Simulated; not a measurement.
# Single-point calculation, with input and output: MgTl

- system: MgTl (Cm, 2 atoms in the cell)
- method: DFT r2SCAN, scalar-relativistic, plane waves, PAW, no spin polarisation

The structure derives from an entry of the Crystallography Open Database. It belongs to a series of runs on one base structure; here: atom 2 (Tl) moved by (-0.300, -0.600) A along [1 1 0] and z. Figures and captions count atoms from 1; the log counts them from 0 in places.

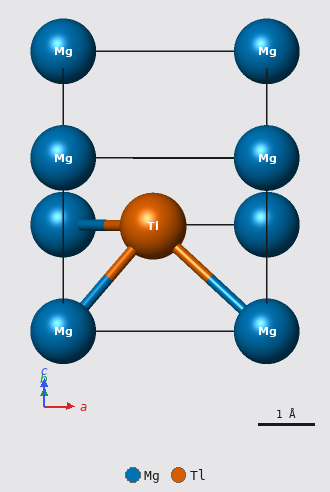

Figure 1. The structure as given in the input (ball-and-stick view of the cell of the calculation, seen at an oblique angle). An atom can appear more than once, as a periodic image. Near neighbours in the periodic cell (some may lie outside the picture): Mg has 3 Tl at 2.58 to 2.86 Å; Tl has 3 Mg at 2.58 to 2.86 Å.

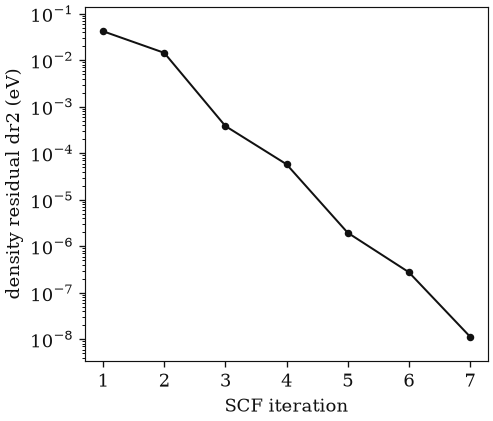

Figure 2. Convergence of the self-consistent field: density residual dr2 against the SCF iteration. The residual falls at every step.

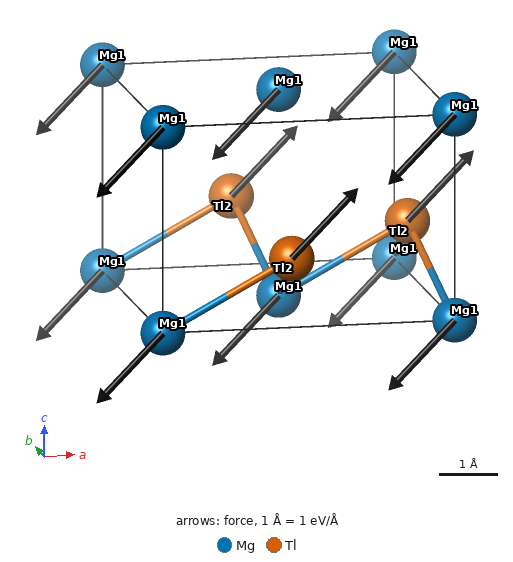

Figure 3. Forces on the atoms as black arrows (ball-and-stick view of the cell 2 times as large as that of the calculation, set on its symmetry axes, seen slightly off an axis; atoms are numbered from 1 in the order of the input). The largest act on Tl2 (1.67 eV/Å); Mg1 (1.67 eV/Å). The geometry is not a stationary point of this energy.

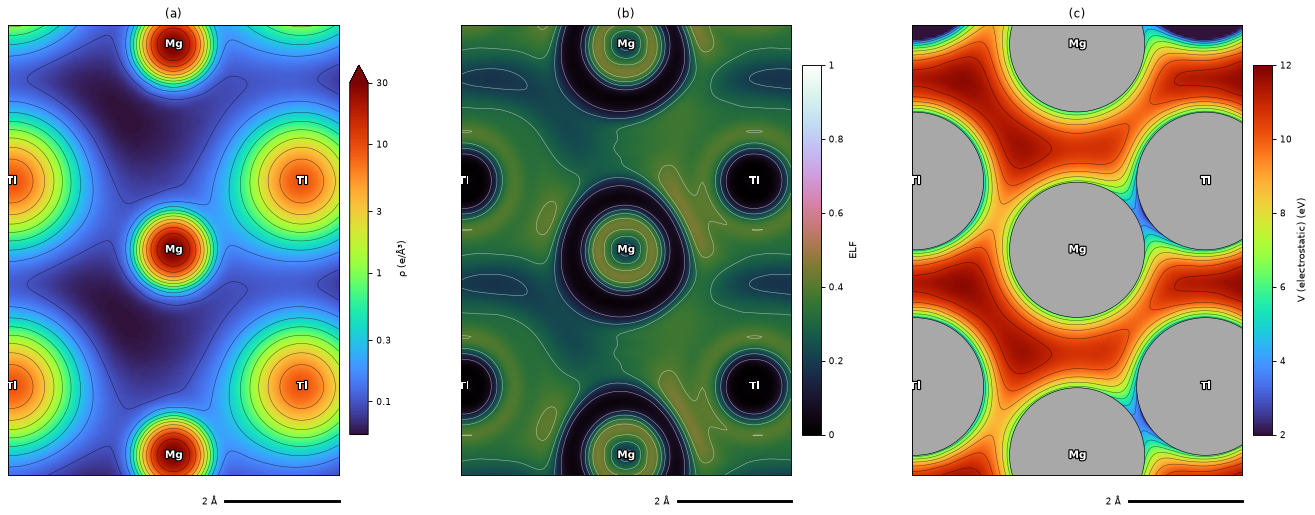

Figure 4. (a) valence pseudo-density; (b) ELF; (c) electrostatic potential energy of an electron on the (010) plane of the conventional cell. Grey discs, where drawn, cover atomic cores. Atoms in the plane: Mg and Tl. Mg–Tl (2.58 Å): the density is about 0.34 e/Å³ at the midpoint; the ELF is about 0.45 at the midpoint, which marks nearly free electrons, as in a simple metal. Away from the nuclei the density in this plane falls to 0.06 e/Å³ at its lowest. Outside the cores the potential energy rises away from the atoms and is highest about 2.0 Å from the nearest atoms; outside the discs it spans about 9 eV, and its zero is arbitrary. In a PAW calculation such maps are meaningful between the atoms, not at the nuclei.

These pictures come from the run below.

### Input file
```yaml
crystal:
  lattice:
    - [3.635, 0.0, 0.0]
    - [0.0, 3.635, 0.0]
    - [0.0, 0.0, 3.635]
  atoms:
    - { symbol: Mg, position: [0.0, 0.0, 0.0] }
    - { symbol: Tl, position: [0.4416418062, 0.4416418062, 0.3349381018] }
basis:
  ecutwfc: 500
kpoints:
  mp_grid: { grid: [14, 14, 14] }
hamiltonian:
  xc: r2scan
scf:
  occupations: { method: gaussian, width: 0.15 }
output:
  forces: true
  stress: true
  eigenvalues: true
  write_density: true
  write_potential: true
  elf: true
  volumetric_format: npy
```

Run as:
```bash
dft run input.yaml --threads 1 --pin off --max-ram 2560MiB --backend cpu --events-out ev --progress --plain --runs-dir out
```

### What the program printed
```
Engine: dft, aarch64-unknown-linux-gnu
Pseudopotentials: kind: paw
Pseudopotential: Mg, paw, valence charge 10, recommended cutoff 500 eV (meta_gga), Mg.paw
Pseudopotential: Tl, paw, valence charge 13, recommended cutoff 500 eV (meta_gga), Tl.paw
Functional definition: r2SCAN
  parameter k0 = 0.174
  parameter k1 = 0.065
  parameter a1 = 4.9479
  exchange = r2scan_x(k0 = k0, k1 = k1, a1 = a1)
  correlation = r2scan_c
Crystal: 2 atoms, lattice volume = 48.030 Å³
Basis set: ecut = 500 eV, 1213 PW (Γ), exchange–correlation on 108×108×108 points (64 copies of the dense FFT grid, shifted against one another)
Bands: 16, of which v1, the nominal top of the filled ones, is band 12 counted from 1 (11 counted from 0)
Symmetry: 2 space group operations
Space group: Cm (ITA 8), of the structure as read, at distance tolerance 3.6e-5 Å
k-points: 744 of 2744 (time reversal used)
Non-local potential: Mg, projectors of the file, l = 0: 3, l = 1: 2, l = 2: 1
Non-local potential: Tl, projectors of the file, l = 0: 2, l = 1: 2, l = 2: 2, l = 3: 1
PAW form: soft (Blöchl's): semilocal exchange-correlation on the pseudo side does not see the compensation charge
PAW frozen core: Mg, regenerated for the run's functional (the file was generated under x = pbe(κ = 0.804, μ = 0.2195149727645171), c = pbe(β = 0.06672455060314922))
PAW frozen core: Tl, regenerated for the run's functional (the file was generated under x = pbe(κ = 0.804, μ = 0.2195149727645171), c = pbe(β = 0.06672455060314922))
PAW one-centre angular grid: Mg, 302 points (default); XC on 224 Gauss nodes
PAW one-centre angular grid: Tl, 590 points (default); XC on 160 Gauss nodes
Initial density: superposition of atomic densities (neutral atoms: chi_scale 0, normalization atom), corrected by the library's trained network
Initial wavefunctions: pseudopotential atomic-orbital guess
Functional: x = r2scan, c = r2scan; τ floored in thin density (d = 2e-4 eV/Å³)
SCF iter   1: F=—  HF=-13384.596666 eV  |F-HF|=—  |Δ(HF+E_count)|=         —  Δρ=9.29e-3  dr2=4.19e-2  dr2_τ=1.21e-2  ethr=1.77e-3  ⟨swp⟩=5.1  Hψ=63226  notcnv=0
preconditioner: auto → none  [metal: Δε(μ)=0.012 eV  Ē_g=14.767 eV  σ=0.150 eV  W_gap=0.04  n_scr=6 (ndim 8)  ℏωp=20.8 eV  f_vac=0.000  D(μ)=0.65/eV (n_scr^D=0)  sad-step TF]
SCF iter   2: F=—  HF=-13384.602830 eV  |F-HF|=—  |Δ(HF+E_count)|=   6.16e-3  Δρ=4.26e-3  dr2=1.44e-2  dr2_τ=4.50e-4  ethr=1.82e-4  ⟨swp⟩=3.0  Hψ=28873  notcnv=0  defer=236
SCF iter   3: F=—  HF=-13384.600650 eV  |F-HF|=—  |Δ(HF+E_count)|=   2.18e-3  Δρ=1.00e-3  dr2=3.84e-4  dr2_τ=3.13e-5  ethr=6.27e-5  ⟨swp⟩=2.0  Hψ=17235  notcnv=0  defer=236
SCF iter   4: F=—  HF=-13384.600674 eV  |F-HF|=—  |Δ(HF+E_count)|=   2.39e-5  Δρ=2.78e-4  dr2=5.78e-5  dr2_τ=9.09e-6  ethr=1.67e-6  ⟨swp⟩=2.2  Hψ=20536  notcnv=0  defer=261
SCF iter   5: F=—  HF=-13384.600682 eV  |F-HF|=—  |Δ(HF+E_count)|=   7.24e-6  Δρ=5.73e-5  dr2=1.95e-6  dr2_τ=1.22e-7  ethr=2.51e-7  ⟨swp⟩=2.0  Hψ=17231  notcnv=0  defer=261
SCF iter   6: F=—  HF=-13384.600684 eV  |F-HF|=—  |Δ(HF+E_count)|=   2.59e-6  Δρ=2.07e-5  dr2=2.76e-7  dr2_τ=2.21e-8  ethr=8.47e-9  ⟨swp⟩=2.0  Hψ=17279  notcnv=0  defer=261
SCF iter   7: F=-13384.600684 eV  HF=-13384.600684 eV  |F-HF|=1.80e-8  |Δ(HF+E_count)|=   1.97e-7  Δρ=4.53e-6  dr2=1.14e-8  dr2_τ=9.34e-10  ethr=4.35e-10  ⟨swp⟩=10.5  Hψ=85452  notcnv=0
SCF 1 converged in 7 iterations: F = -13384.600684 eV  dr2 = 1.14e-8
  greatest PAW one-centre occupation: 1.000 electrons in one spin orbital (limit 2), on the Mg atom at site 0 (counted from 0), in its partial waves of l = 0
SCF converged after 7 iterations
Free energy (F): -13384.600684 eV
Harris-Foulkes:  -13384.600684 eV  (|F-HF|=1.80e-8)
Internal energy: -13384.593422 eV  (E = F + TS)
E sigma→0 (E₀):  -13384.597053 eV
Entropy (-TS):   -0.007262 eV (-3.631 meV/atom)
Fermi energy:    9.267366 eV
--- Per-component energies (eV) ---
  E_band       = -360.262176
  E_kinetic    = 411.197807
  E_local      = -2494.825441  (includes V_loc(G=0)·N_el)
  E_nonlocal   = 412.553439
  E_hartree    = 908.669501
  E_xc         = -245.828363
  E_vxc        = -197.240582  (∫ρ·V_xc dr)
  E_paw        = -10488.849259  (= ΣΔE_a)
  E_vpaw       = -324.436472  (= ΣTr[D̂ρ^β])
  E_aug_tail   = 0.000016  (compensation charges beyond the density's cutoff)
  E_vtau       = 15.152350  (kinetic-family band-sum trace: ∫τ·v_τ [+ j·A + Jᵃ·Aᵃ] dr)
  E_ewald      = -1888.524677
  E_core_change = 1.013553  (= ΣΔE_core)
  E_smearing   = -0.007262  (= −TS)
  E_closure    = 0.000000  (closes the sum)
  Σ components = -13384.600684   (vs F -13384.600684, Δ=0.00e0)
--- Forces (eV/Å), atoms counted from 1 ---
  atom   1  Mg    -0.82900698    -0.82900698    -1.19317496
  atom   2  Tl     0.82900966     0.82900966     1.19319485
  max |Σ_I F_I| component: 1.99e-5 eV/Å
--- Stress (GPa, compression-positive) ---
        6.066901       2.209636       3.353126
        2.209636       6.066901       3.353126
        3.353126       3.353126       1.466263
  P = ⅓ Tr σ = 4.5334 GPa (45.334 kbar)
--- Band table (eV; the first three rows and the last of 744) ---
  k-point 0: bands = ["-70.4803", "-35.5939", "-35.5726", "-35.5708", "-3.3318", "-3.2885", "-3.0360", "-2.8892", "-2.8861", "-1.0080", "11.7104", "11.7334", "11.9734", "13.1468", "14.8238", "14.9521"]
  k-point 1: bands = ["-70.4803", "-35.5940", "-35.5727", "-35.5708", "-3.3301", "-3.2755", "-3.0377", "-2.8934", "-2.8928", "-0.9454", "10.9624", "11.7777", "11.8335", "13.6583", "14.8553", "15.5475"]
  k-point 2: bands = ["-70.4803", "-35.5942", "-35.5729", "-35.5707", "-3.3254", "-3.2401", "-3.0436", "-2.9116", "-2.9040", "-0.7577", "9.5246", "11.9755", "12.0224", "14.0259", "14.9485", "17.0018"]
  k-point 743: bands = ["-70.4799", "-35.5971", "-35.5758", "-35.5741", "-3.3622", "-3.2168", "-3.2066", "-2.7194", "-2.6946", "5.0784", "8.3958", "8.4267", "9.1107", "11.4849", "12.0240", "12.0514"]
```

### Key numbers

```json
{"quantity": "outcome", "value": "converged"}
{"quantity": "space group (tolerance 0.01 Å)", "value": "Cm (8)"}
{"quantity": "electrons treated", "value": "23"}
{"quantity": "free energy", "value": "−13384.6007 eV"}
{"quantity": "Fermi energy", "value": "9.267 eV"}
{"quantity": "gap on the k-point mesh", "value": "none (metallic)"}
{"quantity": "pressure", "value": "4.53 GPa"}
{"quantity": "largest force (length of the vector)", "value": "1.673 eV/Å"}
{"quantity": "hardware", "value": "1 thread of Arm Neoverse V1, 24 GiB of memory available, shared host"}
{"quantity": "wall time", "value": "3 min"}
{"quantity": "peak memory", "value": "1 GiB"}
```

Spin–orbit coupling is left out, which matters for Tl.
